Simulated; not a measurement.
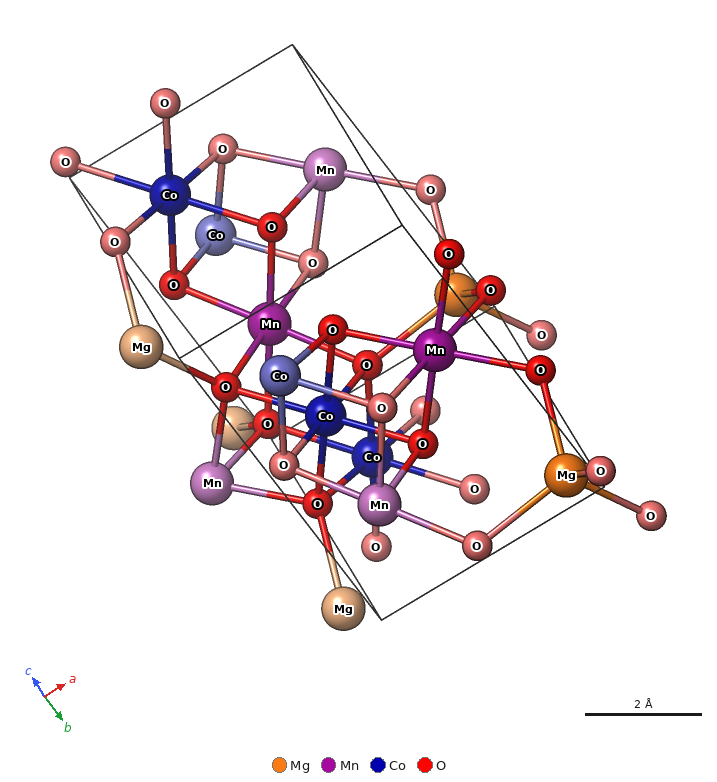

**Figure 1.** The structure as given in the input (ball-and-stick view of the cell of the calculation, seen at an oblique angle; neighbours outside the cell are drawn fainter).

# Run report: MgMn2Co2O8, field-gradient calculation (part 1 of 3)

The run: field-gradient calculation of MgMn2Co2O8 (13 atoms in the cell). Method and program: DFT, PBE, plane-wave PAW, default files, scalar-relativistic, spin-polarised.

The structure derives from a Materials Project entry. It belongs to a series of runs on one base structure; here: antiparallel start moments. Figures and captions count atoms from 1; the log counts them from 0 in places.

## Input
```yaml
crystal:
  lattice:
    - [-2.8946014273, 2.9183072264, 4.0859217216]
    - [2.8946014273, -2.9183072264, 4.0859217216]
    - [2.8946014273, 2.9183072264, -4.0859217216]
  atoms:
    - { symbol: Mg, position: [0.910477, 0.910477, 0.0] }
    - { symbol: Mn, position: [0.781983, 0.536119, 0.245864], spin: -3.0 }
    - { symbol: Mn, position: [0.290255, 0.536119, 0.754136], spin: 3.0 }
    - { symbol: Co, position: [0.290724, 0.044249, 0.753525], spin: 4.0 }
    - { symbol: Co, position: [0.290724, 0.537199, 0.246475], spin: -4.0 }
    - { symbol: O, position: [0.054801, 0.7753815, 0.2794195] }
    - { symbol: O, position: [0.495962, 0.7753815, 0.7205805] }
    - { symbol: O, position: [0.050728, 0.326548, 0.27582] }
    - { symbol: O, position: [0.050728, 0.774908, 0.72418] }
    - { symbol: O, position: [0.525262, 0.304135, 0.778873] }
    - { symbol: O, position: [0.525262, 0.746389, 0.221127] }
    - { symbol: O, position: [0.087652, 0.304161, 0.783491] }
    - { symbol: O, position: [0.52067, 0.304161, 0.216509] }
magnetization:
  spin_polarized: true
kpoints:
  mp_grid: { grid: [5, 5, 5] }
scf:
  occupations: { method: fermi_dirac, width: 0.02 }
hamiltonian:
  xc: pbe
  pseudopotentials: { kind: paw }
output:
  forces: true
  stress: true
  populations: true
  efg:
    quadrupole_moments_barn: { Mg: 0.1994, Mn: 0.33, Co: 0.42, O: -0.02558 }
    contact_densities: true
  write_density: true
  write_potential: true
  elf: true
  volumetric_format: npy
```

Machine: 1 thread of AMD EPYC (Zen 5), 128 GiB of memory available, shared host.

Launch command:
```bash
dft run input.yaml --threads 1 --pin off --max-ram 3072MiB --backend cpu --events-out ev --progress --plain --runs-dir out
```

## Log
```
Warning: where an SCF of this run starts from atoms to list the orders of its open shells, Co (site 3, from 0) starts with 3.00 μB on its 3d shell, in the place of the 4.00 μB that the deck gives it: its open shells can hold no more by Hund's first rule. To start from spheres of the given moment, type scf.initial_density.shell_occupations: []
Warning: where an SCF of this run starts from atoms to list the orders of its open shells, Co (site 4, from 0) starts with -3.00 μB on its 3d shell, in the place of the -4.00 μB that the deck gives it: its open shells can hold no more by Hund's first rule. To start from spheres of the given moment, type scf.initial_density.shell_occupations: []
Engine: dft, x86_64-unknown-linux-gnu
Pseudopotentials: kind: paw
Pseudopotential: Mg, paw, valence charge 10, recommended cutoff 420 eV (normal), Mg.paw
Pseudopotential: Mn, paw, valence charge 15, recommended cutoff 420 eV (normal), Mn.paw
Pseudopotential: Co, paw, valence charge 17, recommended cutoff 420 eV (normal), Co.paw
Pseudopotential: O, paw, valence charge 6, recommended cutoff 420 eV (normal), O.paw
Functional definition: PBE
  parameter kappa = 0.804
  parameter beta = 0.06672455060314922
  exchange = pbe_x(kappa = kappa, mu = beta*pi^2/3)
  correlation = pbe_c(beta = beta)
Crystal: 13 atoms, lattice volume = 138.061 Å³
Basis set: ecut = 420 eV, 2717 PW (Γ), exchange–correlation on 80×80×80 points (8 copies of the dense FFT grid, shifted against one another)
Bands: 82, of which v1, the nominal top of the filled ones, is band 61 counted from 1 (60 counted from 0)
Symmetry: 1 space group operations
Space group: P1 (ITA 1), of the structure as read, at distance tolerance 5.2e-5 Å
Magnetic group: BNS 5.15 (UNI 22), of the structure as read, at distance tolerance 5.2e-5 Å
k-points: 63 of 125 (time reversal used)
Non-local potential: Mg, projectors of the file, l = 0: 3, l = 1: 2, l = 2: 1
Non-local potential: Mn, projectors of the file, l = 0: 3, l = 1: 2, l = 2: 3, l = 3: 1
Non-local potential: Co, projectors of the file, l = 0: 3, l = 1: 2, l = 2: 3, l = 3: 1
Non-local potential: O, projectors of the file, l = 0: 2, l = 1: 2, l = 2: 1
PAW form: soft (Blöchl's): semilocal exchange-correlation on the pseudo side does not see the compensation charge
PAW one-centre angular grid: Mg, 110 points (default); XC on 64 Gauss nodes
PAW one-centre angular grid: Mn, 590 points (default); XC on 64 Gauss nodes
PAW one-centre angular grid: Co, 590 points (default); XC on 64 Gauss nodes
PAW one-centre angular grid: O, 110 points (default); XC on 64 Gauss nodes
Initial density: superposition of atomic densities (chi_scale 0.1, normalization cell, long waves kept (reshape's long-wave potential 0.08 eV rms))
Starting moments: Σ|m| = 14 μB on 4 of 13 sites
Starting magnetic order: altermagnet, d-wave, bulk spin-momentum locking; spin-degenerate plane through Γ normal to [1 1 0] of the run's lattice
Initial wavefunctions: pseudopotential atomic-orbital guess
Functional: x = pbe(κ = 0.804, μ = 0.2195149727645171), c = pbe(β = 0.06672455060314922)
SCF iter   1: F=—  HF=-24513.193706 eV  |F-HF|=—  |Δ(HF+E_count)|=         —  Δρ=1.59e-1 (↑1.59e-1 ↓1.59e-1)  dr2=2.41e1  dr2_m=2.58e1  M=-0.000 μB ∫|m|=7.227 μB  β_m=0.30  ethr=3.10e-3  ⟨swp⟩=6.1  Hψ=36235  notcnv=0  defer=981
Mixer restart at iter 1: flushing history
preconditioner: auto → Resta (q_TF=auto, 2.673 Å⁻¹)  ε∞=6.7  [insulator: Δε(μ)=0.162 eV  Ē_g=11.972 eV  σ=0.020 eV  W_gap=0.96  n_scr=58 (ndim 8)  ℏωp=28.6 eV  f_vac=0.055  D(μ)=0.12/eV (n_scr^D=0)  ε∞_Penn≈6.7]
spin=Collinear: Resta preconditioning applied to the charge; magnetization (m = ρ↑ − ρ↓) channel mixes plain (no charge-response kernel on spin).
SCF iter   2: F=—  HF=-24514.781309 eV  |F-HF|=—  |Δ(HF+E_count)|=    1.59e0  Δρ=1.13e-1 (↑1.13e-1 ↓1.13e-1)  dr2=3.92e0  dr2_m=1.48e1  M=-0.000 μB ∫|m|=6.915 μB  β_m=0.55  ethr=3.10e-3  ⟨swp⟩=3.0  Hψ=22105  notcnv=0  defer=1386
SCF iter   3: F=—  HF=-24515.257337 eV  |F-HF|=—  |Δ(HF+E_count)|=   4.76e-1  Δρ=6.21e-2 (↑6.21e-2 ↓6.21e-2)  dr2=1.45e1  dr2_m=1.46e0  M=0.000 μB ∫|m|=6.644 μB  β_m=0.50  ethr=3.10e-3  ⟨swp⟩=3.0  Hψ=17152  notcnv=0  defer=1372
SCF iter   4: F=—  HF=-24514.285777 eV  |F-HF|=—  |Δ(HF+E_count)|=   9.72e-1  Δρ=8.51e-3 (↑8.51e-3 ↓8.51e-3)  dr2=3.03e-1  dr2_m=5.68e-3  M=0.000 μB ∫|m|=6.449 μB  β_m=0.51  ethr=3.10e-3  ⟨swp⟩=3.0  Hψ=20638  notcnv=0  defer=1466
SCF iter   5: F=—  HF=-24514.276641 eV  |F-HF|=—  |Δ(HF+E_count)|=   9.14e-3  Δρ=4.71e-3 (↑4.70e-3 ↓4.71e-3)  dr2=1.09e-1  dr2_m=3.69e-3  M=0.000 μB ∫|m|=6.433 μB  β_m=0.73  ethr=2.48e-4  ⟨swp⟩=2.1  Hψ=13880  notcnv=0  defer=1498
SCF iter   6: F=—  HF=-24514.315210 eV  |F-HF|=—  |Δ(HF+E_count)|=   3.86e-2  Δρ=3.19e-3 (↑3.18e-3 ↓3.19e-3)  dr2=4.17e-2  dr2_m=1.42e-3  M=0.000 μB ∫|m|=6.435 μB  β_m=0.68  ethr=8.96e-5  ⟨swp⟩=2.1  Hψ=15647  notcnv=0  defer=1498
SCF iter   7: F=—  HF=-24514.316457 eV  |F-HF|=—  |Δ(HF+E_count)|=   1.25e-3  Δρ=1.58e-3 (↑1.58e-3 ↓1.58e-3)  dr2=8.55e-3  dr2_m=5.18e-4  M=-0.000 μB ∫|m|=6.434 μB  β_m=0.65  ethr=3.42e-5  ⟨swp⟩=2.0  Hψ=19166  notcnv=0  defer=1498
SCF iter   8: F=—  HF=-24514.317375 eV  |F-HF|=—  |Δ(HF+E_count)|=   9.17e-4  Δρ=6.02e-4 (↑6.02e-4 ↓6.01e-4)  dr2=1.61e-3  dr2_m=6.34e-5  M=-0.000 μB ∫|m|=6.436 μB  β_m=0.82  ethr=7.01e-6  ⟨swp⟩=2.2  Hψ=14545  notcnv=0  defer=1498
SCF iter   9: F=—  HF=-24514.318838 eV  |F-HF|=—  |Δ(HF+E_count)|=   1.46e-3  Δρ=5.22e-4 (↑5.18e-4 ↓5.22e-4)  dr2=1.17e-3  dr2_m=5.92e-6  M=0.000 μB ∫|m|=6.434 μB  β_m=0.73  ethr=1.32e-6  ⟨swp⟩=2.0  Hψ=15628  notcnv=0  defer=1498
SCF iter  10: F=—  HF=-24514.318846 eV  |F-HF|=—  |Δ(HF+E_count)|=   8.07e-6  Δρ=1.83e-4 (↑1.83e-4 ↓1.80e-4)  dr2=2.28e-4  dr2_m=1.72e-6  M=0.000 μB ∫|m|=6.435 μB  β_m=0.70  ethr=9.57e-7  ⟨swp⟩=2.3  Hψ=15153  notcnv=0  defer=1498
SCF iter  11: F=—  HF=-24514.318865 eV  |F-HF|=—  |Δ(HF+E_count)|=   1.93e-5  Δρ=5.47e-5 (↑5.11e-5 ↓5.47e-5)  dr2=1.59e-5  dr2_m=3.86e-7  M=-0.000 μB ∫|m|=6.435 μB  β_m=0.74  ethr=1.87e-7  ⟨swp⟩=2.2  Hψ=13739  notcnv=0  defer=1498
SCF iter  12: F=—  HF=-24514.318722 eV  |F-HF|=—  |Δ(HF+E_count)|=   1.44e-4  Δρ=4.07e-5 (↑4.07e-5 ↓3.79e-5)  dr2=7.44e-6  dr2_m=9.25e-8  M=0.000 μB ∫|m|=6.434 μB  β_m=0.81  ethr=1.30e-8  ⟨swp⟩=2.0  Hψ=15876  notcnv=0  defer=1498
SCF iter  13: F=—  HF=-24514.318724 eV  |F-HF|=—  |Δ(HF+E_count)|=   2.55e-6  Δρ=3.11e-5 (↑2.40e-5 ↓3.11e-5)  dr2=3.89e-6  dr2_m=5.53e-8  M=-0.000 μB ∫|m|=6.435 μB  β_m=0.75  ethr=6.10e-9  ⟨swp⟩=2.0  Hψ=14602  notcnv=0  defer=1498
SCF iter  14: F=—  HF=-24514.318725 eV  |F-HF|=—  |Δ(HF+E_count)|=   4.09e-7  Δρ=2.24e-5 (↑2.24e-5 ↓2.22e-5)  dr2=1.79e-6  dr2_m=1.38e-8  M=-0.000 μB ∫|m|=6.434 μB  β_m=0.60  ethr=3.19e-9  ⟨swp⟩=2.0  Hψ=15294  notcnv=0  defer=1498
SCF iter  15: F=—  HF=-24514.318725 eV  |F-HF|=—  |Δ(HF+E_count)|=   1.54e-7  Δρ=5.28e-6 (↑5.28e-6 ↓5.26e-6)  dr2=1.60e-7  dr2_m=2.32e-9  M=0.000 μB ∫|m|=6.434 μB  β_m=0.71  ethr=1.47e-9  ⟨swp⟩=3.0  Hψ=17934  notcnv=0  defer=1498
SCF iter  16: F=—  HF=-24514.318725 eV  |F-HF|=—  |Δ(HF+E_count)|=   1.83e-7  Δρ=7.02e-6 (↑6.89e-6 ↓7.02e-6)  dr2=2.60e-7  dr2_m=3.67e-10  M=0.000 μB ∫|m|=6.434 μB  β_m=0.66  ethr=1.31e-10  ⟨swp⟩=2.0  Hψ=14970  notcnv=0  defer=1498
SCF iter  17: F=-24514.318725 eV  HF=-24514.318725 eV  |F-HF|=8.94e-9  |Δ(HF+E_count)|=   1.77e-8  Δρ=3.20e-6 (↑3.20e-6 ↓2.88e-6)  dr2=3.61e-8  dr2_m=2.56e-10  M=0.000 μB ∫|m|=6.434 μB  ethr=8.20e-11  ⟨swp⟩=14.4  Hψ=76417  notcnv=0
SCF 1 converged in 17 iterations: F = -24514.318725 eV  dr2 = 3.61e-8
  greatest PAW one-centre occupation: 1.000 electrons in one spin orbital (limit 2), on the Co atom at site 4 (counted from 0), in its partial waves of l = 0
```

The run behind this (13 atoms in its input) took 4.2 min of wall time on one thread of AMD EPYC 9R45 (Zen 5). The machine was shared, so the time is rough. The program was a development build.
